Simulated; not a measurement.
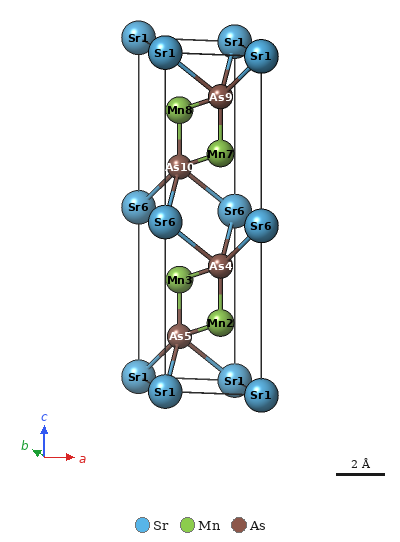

Fig. 1: The structure as given in the input (ball-and-stick view of the cell of the calculation, seen slightly off an axis; atoms are numbered from 1 in the order of the input). Near neighbours in the crystal (not all of them lie inside the picture): Sr has 6 As at 3.12 Å; Mn has 4 As at 2.42 to 2.55 Å; As has 4 Mn at 2.42 to 2.55 Å and 3 Sr at 3.12 Å.

# Run report: SrMn2As2, geometry relaxation (part 1 of 3)

System: SrMn2As2 (P-3m1, 10 atoms in the cell).
Method: DFT, PBE, plane waves, PAW, spin-polarised.

The structure derives from a Materials Project entry. Figures and captions count atoms from 1; the log counts them from 0 in places.

**The input**
```yaml
crystal:
  lattice:
    - [4.1725036164, 0.0, 0.0]
    - [-2.0862518082, 3.6134941292, 0.0]
    - [0.0, 0.0, 14.4109961932]
  atoms:
    - { symbol: Sr, position: [0.0, 0.0, 0.0] }
    - { symbol: Mn, position: [0.6666666667, 0.3333333333, 0.1951635561], spin: 3.89 }
    - { symbol: Mn, position: [0.3333333333, 0.6666666667, 0.3048368654], spin: -3.89 }
    - { symbol: As, position: [0.6666666667, 0.3333333333, 0.3627789157] }
    - { symbol: As, position: [0.3333333333, 0.6666666667, 0.1372215802] }
    - { symbol: Sr, position: [0.0, 0.0, 0.5] }
    - { symbol: Mn, position: [0.6666666667, 0.3333333333, 0.6951631346], spin: -3.89 }
    - { symbol: Mn, position: [0.3333333333, 0.6666666667, 0.8048364439], spin: 3.89 }
    - { symbol: As, position: [0.6666666667, 0.3333333333, 0.8627784198] }
    - { symbol: As, position: [0.3333333333, 0.6666666667, 0.6372210843] }
basis:
  ecutwfc: 300
  ecutrho_ratio: 4
kpoints:
  mp_grid: { grid: [6, 6, 2] }
hamiltonian:
  xc: pbe
scf:
  occupations: { method: gaussian, width: 0.05 }
output:
  forces: true
  stress: true
  eigenvalues: true
  populations: true
magnetization:
  spin_polarized: true
relax:
  f_tol: 0.01
  max_steps: 40
  cell: { stress_tol: 0.1, fix: [volume] }
```

Machine: 1 thread of AMD EPYC (Zen 5), 16 GiB of memory available, shared host.

Command:
```bash
dft run input.yaml --threads 1 --pin off --max-ram 2560MiB --backend cpu --events-out ev --progress --plain --runs-dir out
```

**Output**
```
Warning: basis.ecutwfc = 300 eV is below the records' recommended 420 eV, and the density's cutoff is lower with it unless basis.ecutrho_ratio is high enough to keep the records' density cutoff: compare with a run at a higher cutoff
Warning: basis.ecutrho_ratio = 4 (ecutrho = 1200 eV) is below the records' recommended 1680 eV
Engine: dft, x86_64-unknown-linux-gnu
Pseudopotentials: kind: paw
Pseudopotential: Sr, paw, valence charge 10, recommended cutoff 420 eV (normal), Sr.paw
Pseudopotential: Mn, paw, valence charge 15, recommended cutoff 420 eV (normal), Mn.paw
Pseudopotential: As, paw, valence charge 15, recommended cutoff 420 eV (normal), As.paw
Functional definition: PBE
  parameter kappa = 0.804
  parameter beta = 0.06672455060314922
  exchange = pbe_x(kappa = kappa, mu = beta*pi^2/3)
  correlation = pbe_c(beta = beta)
Crystal: 10 atoms, lattice volume = 217.279 Å³
Basis set: ecut = 300 eV, 2531 PW (Γ), exchange–correlation on 48×48×180 points (8 copies of the dense FFT grid, shifted against one another)
Bands: 94, of which v1, the nominal top of the filled ones, is band 70 counted from 1 (69 counted from 0)
Symmetry: 12 space group operations
Space group: P-3m1 (ITA 164), of the structure as read, at distance tolerance 6.0e-5 Å
Magnetic group: BNS 164.90 (UNI 1320), of the structure as read, at distance tolerance 6.0e-5 Å
k-points: 14 of 72
Non-local potential: Sr, projectors of the file, l = 0: 3, l = 1: 2, l = 2: 2
Non-local potential: Mn, projectors of the file, l = 0: 3, l = 1: 2, l = 2: 3, l = 3: 1
Non-local potential: As, projectors of the file, l = 0: 2, l = 1: 2, l = 2: 3, l = 3: 1
PAW form: soft (Blöchl's): semilocal exchange-correlation on the pseudo side does not see the compensation charge
PAW one-centre angular grid: Sr, 110 points (default); XC on 64 Gauss nodes
PAW one-centre angular grid: Mn, 590 points (default); XC on 64 Gauss nodes
PAW one-centre angular grid: As, 590 points (default); XC on 64 Gauss nodes
Initial density: superposition of atomic densities (chi_scale 0.1, normalization cell, long waves kept (reshape's long-wave potential 0.09 eV rms))
Starting moments: Σ|m| = 15.56 μB on 4 of 10 sites
Starting magnetic order: antiferromagnet; a translation exchanges its spin sublattices: spin-degenerate at every k-point
Initial wavefunctions: pseudopotential atomic-orbital guess
Functional: x = pbe(κ = 0.804, μ = 0.2195149727645171), c = pbe(β = 0.06672455060314922)
WARN: the translation (0, 0, 0.5) carries every atom to within crystal.symmetry.tolerance of an atom of its element with the starting moment reversed, but both spin channels are solved: site 3 translated lies 4.96e-7 (fractional; 7.15e-6 Å) from site 8 (counted from 0 in this solve's list of atoms, which can differ from the deck's where the deck declares a space group, asks for a supercell or sets defects), and one channel is solved only where every such distance is under 5.68e-14 (fractional). A two-channel solve makes about twice the Hamiltonian applications of a one-channel solve. Where the deck types every atom, coordinates typed digit for digit as the partner's plus the translation, between 0 and 1 (0.2553 and 0.7553), lie under that distance; relaxed ones, or ones converted from Cartesian, may not. crystal.symmetry.spin_inversion_symmetry: false solves both channels without this notice (see the input reference for what else it changes)
SCF iter   1: F=—  HF=-42112.716848 eV  |F-HF|=—  |Δ(HF+E_count)|=         —  Δρ=2.42e-2 (↑2.42e-2 ↓2.42e-2)  dr2=7.80e0  dr2_m=2.58e-1  M=-0.000 μB ∫|m|=16.128 μB  β_m=0.30  ethr=3.10e-3  ⟨swp⟩=6.2  Hψ=10677  notcnv=0  defer=64
Mixer restart at iter 1: flushing history
preconditioner: auto → Resta (q_TF=auto, 2.536 Å⁻¹)  ε∞=5.4  [insulator: Δε(μ)=0.071 eV  Ē_g=9.594 eV  σ=0.050 eV  W_gap=0.66  n_scr=64 (ndim 8)  ℏωp=20.2 eV  f_vac=0.000  D(μ)=1.41/eV (n_scr^D=4)  ε∞_Penn≈5.4]
spin=Collinear: Resta preconditioning applied to the charge; magnetization (m = ρ↑ − ρ↓) channel mixes plain (no charge-response kernel on spin).
SCF iter   2: F=—  HF=-42112.469142 eV  |F-HF|=—  |Δ(HF+E_count)|=   2.48e-1  Δρ=1.66e-2 (↑1.66e-2 ↓1.66e-2)  dr2=3.09e0  dr2_m=1.04e-1  M=0.000 μB ∫|m|=16.124 μB  β_m=0.56  ethr=3.10e-3  ⟨swp⟩=2.0  Hψ=3258  notcnv=0  defer=464
preconditioner: auto → Kerker (q_TF=auto, 2.536 Å⁻¹)  [metal: Δε(μ)=0.007 eV  Ē_g=9.649 eV  σ=0.050 eV  W_gap=0.08  n_scr=64 (ndim 8)  ℏωp=20.2 eV  f_vac=0.000  D(μ)=7.46/eV (n_scr^D=64)]
spin=Collinear: Kerker preconditioning applied to the charge; magnetization (m = ρ↑ − ρ↓) channel mixes plain (no charge-response kernel on spin).
SCF iter   3: F=—  HF=-42113.066476 eV  |F-HF|=—  |Δ(HF+E_count)|=   5.97e-1  Δρ=6.05e-3 (↑6.05e-3 ↓6.05e-3)  dr2=4.89e-1  dr2_m=1.43e-2  M=-0.000 μB ∫|m|=16.099 μB  β_m=0.78  ethr=2.21e-3  ⟨swp⟩=2.2  Hψ=3711  notcnv=0  defer=464
SCF iter   4: F=—  HF=-42113.126101 eV  |F-HF|=—  |Δ(HF+E_count)|=   5.96e-2  Δρ=3.20e-3 (↑3.13e-3 ↓3.20e-3)  dr2=1.15e-1  dr2_m=7.40e-3  M=0.000 μB ∫|m|=16.048 μB  β_m=0.75  ethr=3.49e-4  ⟨swp⟩=2.5  Hψ=4671  notcnv=0  defer=478
SCF iter   5: F=—  HF=-42113.091084 eV  |F-HF|=—  |Δ(HF+E_count)|=         —  Δρ=9.10e-4 (↑8.71e-4 ↓9.10e-4)  dr2=9.21e-3  dr2_m=3.60e-4  M=-0.000 μB ∫|m|=16.052 μB  β_m=0.75  ethr=8.22e-5  ⟨swp⟩=2.0  Hψ=4312  notcnv=0  defer=478
SCF iter   6: F=—  HF=-42113.094648 eV  |F-HF|=—  |Δ(HF+E_count)|=   3.56e-3  Δρ=1.02e-3 (↑9.90e-4 ↓1.02e-3)  dr2=9.83e-3  dr2_m=7.02e-5  M=0.000 μB ∫|m|=16.066 μB  β_m=0.88  ethr=6.58e-6  ⟨swp⟩=2.0  Hψ=3633  notcnv=0  defer=478
SCF iter   7: F=—  HF=-42113.098937 eV  |F-HF|=—  |Δ(HF+E_count)|=   4.29e-3  Δρ=8.84e-4 (↑7.86e-4 ↓8.84e-4)  dr2=3.37e-3  dr2_m=5.37e-4  M=-0.000 μB ∫|m|=16.089 μB  β_m=0.78  ethr=6.58e-6  ⟨swp⟩=2.0  Hψ=4672  notcnv=0  defer=478
SCF iter   8: F=—  HF=-42113.098848 eV  |F-HF|=—  |Δ(HF+E_count)|=   8.91e-5  Δρ=5.57e-4 (↑5.22e-4 ↓5.57e-4)  dr2=2.33e-3  dr2_m=2.93e-5  M=-0.000 μB ∫|m|=16.086 μB  β_m=0.87  ethr=2.41e-6  ⟨swp⟩=1.3  Hψ=2690  notcnv=0  defer=478
SCF iter   9: F=—  HF=-42113.098477 eV  |F-HF|=—  |Δ(HF+E_count)|=   3.71e-4  Δρ=1.82e-4 (↑1.60e-4 ↓1.82e-4)  dr2=2.67e-4  dr2_m=1.61e-6  M=-0.000 μB ∫|m|=16.084 μB  β_m=0.94  ethr=1.66e-6  ⟨swp⟩=2.0  Hψ=3096  notcnv=0  defer=478
SCF iter  10: F=—  HF=-42113.098474 eV  |F-HF|=—  |Δ(HF+E_count)|=   3.19e-6  Δρ=7.03e-5 (↑7.03e-5 ↓6.42e-5)  dr2=3.07e-5  dr2_m=1.45e-6  M=0.000 μB ∫|m|=16.083 μB  β_m=0.71  ethr=1.91e-7  ⟨swp⟩=2.1  Hψ=3895  notcnv=0  defer=478
SCF iter  11: F=—  HF=-42113.098416 eV  |F-HF|=—  |Δ(HF+E_count)|=   5.82e-5  Δρ=2.12e-5 (↑2.12e-5 ↓1.93e-5)  dr2=5.01e-6  dr2_m=2.30e-8  M=-0.000 μB ∫|m|=16.083 μB  β_m=0.81  ethr=2.19e-8  ⟨swp⟩=2.0  Hψ=4392  notcnv=0  defer=478
SCF iter  12: F=—  HF=-42113.098417 eV  |F-HF|=—  |Δ(HF+E_count)|=   1.07e-6  Δρ=6.49e-6 (↑6.49e-6 ↓6.43e-6)  dr2=8.37e-7  dr2_m=1.62e-9  M=-0.000 μB ∫|m|=16.083 μB  β_m=0.90  ethr=3.58e-9  ⟨swp⟩=2.0  Hψ=3221  notcnv=0  defer=478
SCF iter  13: F=—  HF=-42113.098417 eV  |F-HF|=—  |Δ(HF+E_count)|=   1.32e-7  Δρ=2.35e-6 (↑2.35e-6 ↓2.21e-6)  dr2=1.17e-7  dr2_m=2.95e-9  M=0.000 μB ∫|m|=16.083 μB  β_m=0.95  ethr=5.98e-10  ⟨swp⟩=2.0  Hψ=3234  notcnv=0  defer=478
SCF iter  14: F=-42113.098417 eV  HF=-42113.098417 eV  |F-HF|=1.44e-8  |Δ(HF+E_count)|=   3.48e-9  Δρ=1.45e-6 (↑1.35e-6 ↓1.45e-6)  dr2=1.61e-8  dr2_m=1.01e-9  M=-0.000 μB ∫|m|=16.083 μB  ethr=7.14e-11  ⟨swp⟩=9.7  Hψ=12370  notcnv=0
SCF 1 converged in 14 iterations: F = -42113.098417 eV  dr2 = 1.61e-8
  greatest PAW one-centre occupation: 1.003 electrons in one spin orbital (limit 2), on the Mn atom at site 7 (counted from 0), in its partial waves of l = 1
relax step   1: F+E_penalty+E_count = -42113.09841726 eV  Δ(F+E_penalty+E_count) = +0.000e0 eV  max|allowed force component| = 3.867e-2 eV/Å  Δτ_max = 0.0000 Å  P = +2.198 GPa  Ω = 217.279 Å³  fix = [volume]  reactions: volume +2.198 GPa  (14 SCF iters, dr2 threshold 1.00e-7 eV, accepted)
Basis set: ecut = 300 eV, 2519 PW (Γ), exchange–correlation on 48×48×180 points (8 copies of the dense FFT grid, shifted against one another)
Initial density: handed on by an earlier stage of this run
Starting moments: Σ|m| = 15.56 μB on 4 of 10 sites; this step starts from the density that it was given
Initial wavefunctions: those handed on with the density
the translation (0, 0, 0.5) carries every atom to within crystal.symmetry.tolerance of an atom of its element with the starting moment reversed, but both spin channels are solved: site 6 translated lies 3.35e-7 (fractional; 4.83e-6 Å) from site 1 (counted from 0 in this solve's list of atoms, which can differ from the deck's where the deck declares a space group, asks for a supercell or sets defects), and one channel is solved only where every such distance is under 5.68e-14 (fractional). A two-channel solve makes about twice the Hamiltonian applications of a one-channel solve. Where the deck types every atom, coordinates typed digit for digit as the partner's plus the translation, between 0 and 1 (0.2553 and 0.7553), lie under that distance; relaxed ones, or ones converted from Cartesian, may not. crystal.symmetry.spin_inversion_symmetry: false solves both channels without this notice (see the input reference for what else it changes)
iter 1 solved again at ethr=1.46e-7 eV; its pass at ethr=3.10e-3 eV (dr2=2.04e-4 eV) is discarded
SCF iter   1: F=—  HF=-42113.098768 eV  |F-HF|=—  |Δ(HF+E_count)|=         —  Δρ=2.41e-4 (↑2.41e-4 ↓2.41e-4)  dr2=1.64e-4  dr2_m=8.12e-5  M=-0.000 μB ∫|m|=16.081 μB  β_m=0.65  ethr=1.46e-7  ⟨swp⟩=3.0  Hψ=10382  notcnv=0
preconditioner: auto → Kerker (q_TF=auto, 2.082 Å⁻¹)  [metal: Δε(μ)=0.048 eV  Ē_g=9.655 eV  σ=0.050 eV  W_gap=0.48  n_scr=38 (ndim 8)  ℏωp=20.2 eV  f_vac=0.009  D(μ)=1.84/eV (n_scr^D=4)]
spin=Collinear: Kerker preconditioning applied to the charge; magnetization (m = ρ↑ − ρ↓) channel mixes plain (no charge-response kernel on spin).
SCF iter   2: F=—  HF=-42113.098813 eV  |F-HF|=—  |Δ(HF+E_count)|=   4.48e-5  Δρ=9.84e-5 (↑9.84e-5 ↓9.84e-5)  dr2=2.92e-5  dr2_m=1.33e-5  M=-0.000 μB ∫|m|=16.082 μB  β_m=0.65  ethr=1.17e-7  ⟨swp⟩=2.0  Hψ=4284  notcnv=0
SCF iter   3: F=—  HF=-42113.098837 eV  |F-HF|=—  |Δ(HF+E_count)|=   2.40e-5  Δρ=4.64e-5 (↑4.64e-5 ↓4.64e-5)  dr2=2.31e-6  dr2_m=3.39e-6  M=0.000 μB ∫|m|=16.084 μB  β_m=0.61  ethr=2.09e-8  ⟨swp⟩=2.0  Hψ=4532  notcnv=0
SCF iter   4: F=—  HF=-42113.098837 eV  |F-HF|=—  |Δ(HF+E_count)|=   3.86e-7  Δρ=2.08e-5 (↑2.08e-5 ↓2.08e-5)  dr2=1.68e-6  dr2_m=6.15e-7  M=0.000 μB ∫|m|=16.084 μB  β_m=0.81  ethr=1.65e-9  ⟨swp⟩=2.0  Hψ=4484  notcnv=0
SCF iter   5: F=—  HF=-42113.098840 eV  |F-HF|=—  |Δ(HF+E_count)|=   2.94e-6  Δρ=1.17e-5 (↑1.17e-5 ↓1.17e-5)  dr2=4.21e-7  dr2_m=2.28e-7  M=0.000 μB ∫|m|=16.085 μB  β_m=0.90  ethr=1.20e-9  ⟨swp⟩=2.0  Hψ=4476  notcnv=0
SCF iter   6: F=—  HF=-42113.098840 eV  |F-HF|=—  |Δ(HF+E_count)|=   5.75e-8  Δρ=1.98e-6 (↑1.97e-6 ↓1.98e-6)  dr2=4.21e-8  dr2_m=2.96e-10  M=0.000 μB ∫|m|=16.086 μB  β_m=0.91  ethr=3.01e-10  ⟨swp⟩=2.0  Hψ=3356  notcnv=0
SCF iter   7: F=-42113.098840 eV  HF=-42113.098840 eV  |F-HF|=7.66e-8  |Δ(HF+E_count)|=   6.88e-8  Δρ=2.91e-6 (↑2.90e-6 ↓2.91e-6)  dr2=8.06e-8  dr2_m=2.79e-9  M=0.000 μB ∫|m|=16.085 μB  ethr=3.01e-11  ⟨swp⟩=1.4  Hψ=7395  notcnv=0
SCF 2 converged in 7 iterations: F = -42113.098840 eV  dr2 = 8.06e-8
[... from here on the iterations of each SCF are left out, up to the last one ...]
```

Time and hardware: the run behind this (10 atoms in its input) took 45 s on one thread of AMD EPYC 9R45 (Zen 5). The machine was shared, so the time is rough. The program was a development build.
